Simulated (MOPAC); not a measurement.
# C4H6O2 (gamma-butyrolactone) at PM6-DH2X

What is the adiabatic ionisation energy of C4H6O2 (gamma-butyrolactone) at PM6-DH2X? 

Program for the calculation: MOPAC 23.2.5.

3 further runs of the same task are left out: 3 set aside as unsound or not needed.

**The experiment to reproduce.**

From CRC Handbook of Chemistry and Physics, for the gas at 298.15 K: heat of formation -87.6 kcal/mol.

How close the calculation comes is told below.

### 1 The system as given

C4H6O2: 12 atoms, total charge 0, spin state singlet. SMILES: `O=C1CCCO1`. All atoms were displaced at random from a relaxed shape. The run starts from this shape.

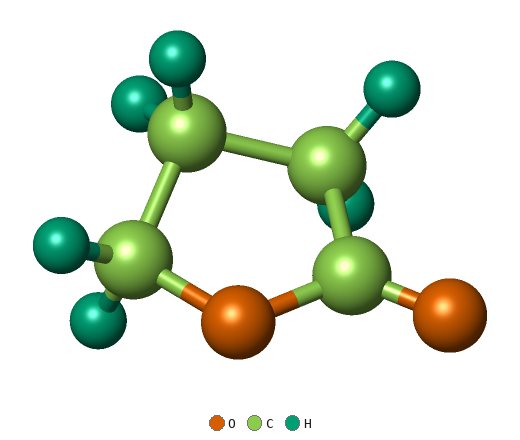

The structure, seen from a chosen angle (oxygen orange, carbon green, hydrogen teal).

### 2 A geometry optimisation at PM6-DH2X

Input file mol.mop:

```
PM6-DH2X GNORM=0.02 DISP CYCLES=300 PRECISE BONDS AUX(PRECISION=6) T=10M THREADS=1
PM6-DH2X optimise
O=C1CCCO1
O     -1.438090    -0.743775     2.050818
C     -0.884615    -0.415329     1.074689
C      0.620581    -0.467321     0.780773
C      0.783306     0.441588    -0.438840
C     -0.614494     0.367440    -1.088604
O     -1.539060     0.125310    -0.002883
H      0.853651    -1.532792     0.570117
H      1.177254    -0.160051     1.647668
H      1.034057     1.425707    -0.152108
H      1.564107     0.061710    -1.123828
H     -0.694244    -0.447130    -1.812627
H     -0.913709     1.316792    -1.526272
```

On the command line:

```
$ mopac mol.mop
```

mol.out:

```text
MOPAC v23.2.5
PM6-DH2X CALCULATION RESULTS
[...]
 *  GNORM      - EXIT WHEN GRADIENT NORM DROPS BELOW 0.020
[...]
           Empirical Formula: C4 H6 O2  =    12 atoms
      MOLECULAR POINT GROUP   :   C1
[...]
 CYCLE:     1 TIME:   0.004 TIME LEFT: 10.00M  GRAD.:   108.654 HEAT: -87.47248
[...]
 CYCLE:    44 TIME:   0.004 TIME LEFT: 10.00M  GRAD.:     0.014 HEAT: -91.89121
[...]
     SCF FIELD WAS ACHIEVED
[...]
                              SUM =        -91.89121 KCAL/MOL = FINAL HEAT OF FORMATION
          TOTAL ENERGY            =      -1154.86590 EV
          ELECTRONIC ENERGY       =      -4202.96418 EV
          CORE-CORE REPULSION     =       3048.09828 EV
          COSMO AREA              =        116.96 SQUARE ANGSTROMS
          COSMO VOLUME            =        103.62 CUBIC ANGSTROMS
          GRADIENT NORM           =          0.01448          =       0.00418 PER ATOM
          IONIZATION POTENTIAL    =         10.934336 EV
          HOMO LUMO ENERGIES (EV) =        -10.934  0.775
          NO. OF FILLED LEVELS    =         17
          MOLECULAR WEIGHT        =         86.0902         POINT GROUP:  Cs
[...]
              NET ATOMIC CHARGES AND DIPOLE CONTRIBUTIONS
  ATOM NO.   TYPE          CHARGE      No. of ELECS.   s-Pop       p-Pop
    1          O          -0.456733        6.4567     1.84874     4.60799
    2          C           0.641335        3.3587     1.09635     2.26232
    3          C          -0.417905        4.4179     1.10829     3.30962
    4          C          -0.289087        4.2891     1.09443     3.19466
    5          C          -0.011300        4.0113     1.11240     2.89890
    6          O          -0.429113        6.4291     1.85897     4.57015
    7          H           0.187237        0.8128     0.81276
    8          H           0.187239        0.8128     0.81276
    9          H           0.153188        0.8468     0.84681
   10          H           0.153185        0.8468     0.84682
   11          H           0.140969        0.8590     0.85903
   12          H           0.140985        0.8590     0.85902
 DIPOLE           X         Y         Z       TOTAL
 POINT-CHG.     4.274     1.387    -2.993     5.399
 HYBRID        -0.192    -0.099     0.217     0.306
 SUM            4.082     1.289    -2.777     5.102
[...]
 * JOB ENDED NORMALLY *
[...]
```

It took 0.18 s on 1 thread of Arm Neoverse V2, shared host.

The path in brief:

| step | energy from the first frame kept (eV) | largest force (eV/Å) |
| --- | --- | --- |
| 0 | 0.0000 | 2.8456 |
| 2 | -0.1108 | 0.7727 |
| 4 | -0.1308 | 0.2532 |
| 6 | -0.1428 | 0.3922 |
| 8 | -0.1476 | 0.3576 |
| 10 | -0.1517 | 0.1791 |
| 12 | -0.1537 | 0.1706 |
| 14 | -0.1584 | 0.1959 |
| 16 | -0.1667 | 0.1091 |
| 18 | -0.1727 | 0.1314 |
| 20 | -0.1784 | 0.1132 |
| 22 | -0.1817 | 0.0812 |
| 24 | -0.1861 | 0.0708 |
| 26 | -0.1880 | 0.0651 |
| 28 | -0.1898 | 0.0436 |
| 30 | -0.1910 | 0.0394 |
| 32 | -0.1914 | 0.0240 |
| 34 | -0.1916 | 0.0145 |
| 36 | -0.1916 | 0.0039 |
| 38 | -0.1916 | 0.0012 |
| 40 | -0.1916 | 0.0009 |
| 42 | -0.1916 | 0.0005 |
| 43 | -0.1916 | 0.0004 |

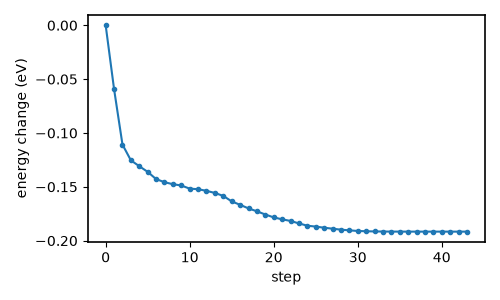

Energy along the run.

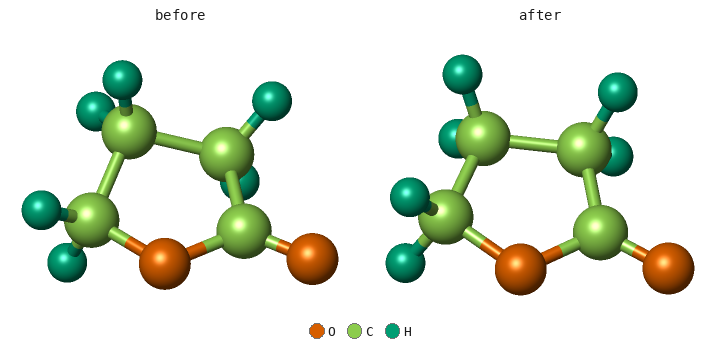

Before and after, at one scale.

After the run. Bond lengths: O1–C2 1.200 Å, C2–C3 1.513 Å, C3–C4 1.531 Å, C4–C5 1.539 Å, C2–O6 1.391 Å, C5–O6 1.459 Å, C3–H7 1.107 Å, C3–H8 1.107 Å, C4–H9 1.105 Å, C4–H10 1.105 Å, C5–H11 1.102 Å, C5–H12 1.102 Å. Some angles: O1–C2–C3 130.8°, O1–C2–O6 118.8°, C3–C2–O6 110.4°, C2–C3–C4 105.7°, C3–C4–C5 105.4°, C4–C5–O6 107.5°, C2–O6–C5 111.0°, C2–C3–H7 110.2°, C2–C3–H8 110.2°, C4–C3–H7 112.5°.

### 3 The doublet cation: a geometry optimisation at PM6-DH2X

Input file job.mop:

```
PM6-DH2X UHF CYCLES=300 CHARGE=1 DISP DOUBLET GNORM=0.05 AUX(PRECISION=9) THREADS=1
C4H6O2

O     -1.495555 1    -0.871115 1     2.008128 1
C     -0.866505 1    -0.449461 1     1.077423 1
C      0.627250 1    -0.334723 1     0.865261 1
C      0.802804 1     0.284853 1    -0.524211 1
C     -0.624575 1     0.501418 1    -1.057443 1
O     -1.552186 1     0.033624 1    -0.032433 1
H      1.103559 1    -1.330976 1     0.948962 1
H      1.081404 1     0.281735 1     1.665333 1
H      1.361087 1     1.236988 1    -0.475061 1
H      1.383951 1    -0.376541 1    -1.191650 1
H     -0.861151 1    -0.095632 1    -1.952678 1
H     -0.884533 1     1.559954 1    -1.218099 1
```

On the command line:

```
$ mopac job.mop
```

job.out:

```text
MOPAC v23.2.5
PM6-DH2X CALCULATION RESULTS
[...]
 *  GNORM      - EXIT WHEN GRADIENT NORM DROPS BELOW 0.050
[...]
           Empirical Formula: C4 H6 O2  =    12 atoms
      MOLECULAR POINT GROUP   :   Cs
[...]
 CYCLE:     1 TIME:   0.008 TIME LEFT:  2.00D  GRAD.:   161.757 HEAT:  149.8641
[...]
 CYCLE:    31 TIME:   0.000 TIME LEFT:  2.00D  GRAD.:     0.049 HEAT:  134.4158
[...]
     SCF FIELD WAS ACHIEVED
[...]
                              SUM =        134.41582 KCAL/MOL = FINAL HEAT OF FORMATION
          TOTAL ENERGY            =      -1145.04951 EV
          ELECTRONIC ENERGY       =      -4155.93180 EV
          CORE-CORE REPULSION     =       3010.88229 EV
          COSMO AREA              =        118.31 SQUARE ANGSTROMS
          COSMO VOLUME            =        104.73 CUBIC ANGSTROMS
          GRADIENT NORM           =          0.04916          =       0.01419 PER ATOM
          IONIZATION POTENTIAL    =         16.460122 EV
          ALPHA SOMO LUMO (EV)    =        -17.060 -5.284
          BETA  SOMO LUMO (EV)    =        -16.460 -8.104
          NO. OF ALPHA ELECTRONS  =         17
          NO. OF BETA  ELECTRONS  =         16
          MOLECULAR WEIGHT        =         86.0902         POINT GROUP:  Cs
[...]
              NET ATOMIC CHARGES AND DIPOLE CONTRIBUTIONS
  ATOM NO.   TYPE          CHARGE      No. of ELECS.   s-Pop       p-Pop
    1          O          -0.122562        6.1226     1.84339     4.27917
    2          C           0.540545        3.4595     1.16780     2.29166
    3          C          -0.376785        4.3768     1.10363     3.27316
    4          C          -0.262129        4.2621     1.09791     3.16422
    5          C          -0.147450        4.1474     1.12396     3.02349
    6          O          -0.039700        6.0397     1.90851     4.13119
    7          H           0.240192        0.7598     0.75981
    8          H           0.240263        0.7597     0.75974
    9          H           0.197369        0.8026     0.80263
   10          H           0.197377        0.8026     0.80262
   11          H           0.266547        0.7335     0.73345
   12          H           0.266333        0.7337     0.73367
 DIPOLE           X         Y         Z       TOTAL
 POINT-CHG.     3.098     1.350    -2.963     4.494
 HYBRID        -0.667    -0.152     0.322     0.756
 SUM            2.431     1.198    -2.641     3.784
[...]
                    (S**2)  =    0.791509
[...]
 * JOB ENDED NORMALLY *
[...]
```

It took 0.14 s on 1 thread of Arm Neoverse V2, shared host.

The path in brief:

| step | energy from the first frame kept (eV) | largest force (eV/Å) |
| --- | --- | --- |
| 0 | 0.0000 | 4.8208 |
| 2 | -0.5325 | 1.5222 |
| 4 | -0.6181 | 0.4355 |
| 6 | -0.6376 | 1.0303 |
| 8 | -0.6604 | 0.1874 |
| 10 | -0.6667 | 0.1475 |
| 12 | -0.6694 | 0.0852 |
| 14 | -0.6698 | 0.0270 |
| 16 | -0.6699 | 0.0090 |
| 18 | -0.6699 | 0.0055 |
| 20 | -0.6699 | 0.0029 |
| 22 | -0.6699 | 0.0018 |
| 24 | -0.6699 | 0.0039 |
| 26 | -0.6699 | 0.0031 |
| 28 | -0.6699 | 0.0018 |
| 30 | -0.6699 | 0.0010 |

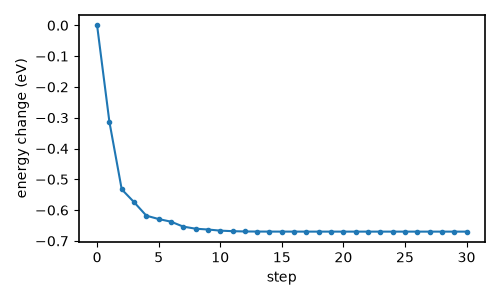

Energy along the run.

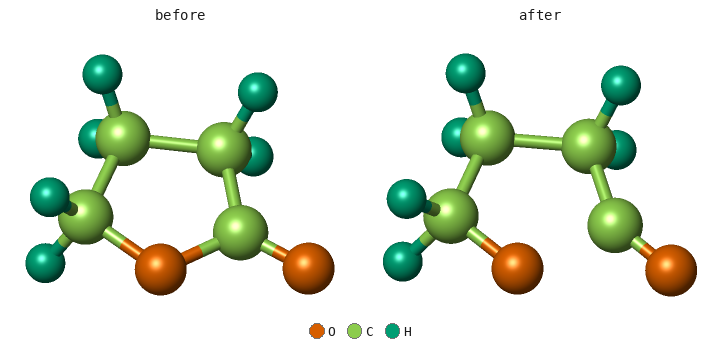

Before and after, at one scale.

After the run. Bond lengths: O1–C2 1.160 Å, C2–C3 1.472 Å, C3–C4 1.532 Å, C4–C5 1.527 Å, C2–O6 1.684 Å, C5–O6 1.365 Å, C3–H7 1.125 Å, C3–H8 1.125 Å, C4–H9 1.115 Å, C4–H10 1.115 Å, C5–H11 1.141 Å, C5–H12 1.141 Å. Some angles: O1–C2–C3 148.9°, O1–C2–O6 107.9°, C3–C2–O6 103.3°, C2–C3–C4 110.0°, C3–C4–C5 106.9°, C4–C5–O6 111.4°, C2–O6–C5 108.5°, C2–C3–H7 110.1°, C2–C3–H8 110.1°, C4–C3–H7 111.5°.

### 4 What came out

Level: PM6-DH2X.

| quantity | value |
| --- | --- |
| run 1, PM6-DH2X: total energy at the end | -42.44054 Eh |
| run 1, PM6-DH2X: dipole moment | 5.10 D |
| run 1, PM6-DH2X: HOMO energy | -10.93 eV |
| run 1, PM6-DH2X: LUMO energy | 0.78 eV |
| run 1, PM6-DH2X: HOMO–LUMO gap | 11.71 eV |
| run 1, PM6-DH2X: dispersion energy | -2.41 kJ/mol |
| run 1, PM6-DH2X: heat of formation | -91.9 kcal/mol |
| doublet cation: total energy at the end | -42.07979 Eh |
| doublet cation: HOMO energy (over α and β) | -16.46 eV |
| doublet cation: LUMO energy (over α and β) | -8.10 eV |
| doublet cation: dispersion energy | -2.67 kJ/mol |
| doublet cation: heat of formation | 134.4 kcal/mol |
| doublet cation: ⟨S²⟩ | 0.792 |
| adiabatic ionisation energy (to the doublet cation, no zero-point term) | 9.814 eV |

The adiabatic ionisation energy (to the doublet cation, no zero-point term) is 9.81 eV (226 kcal/mol). The optimisation (run 1, PM6-DH2X) took 43 steps and changed the energy by -0.192 eV. The measured heat of formation at 298 K is -87.6 kcal/mol (CRC Handbook of Chemistry and Physics); the method is off by -4.3 kcal/mol. The optimisation (doublet cation) took 30 steps and changed the energy by -0.670 eV.
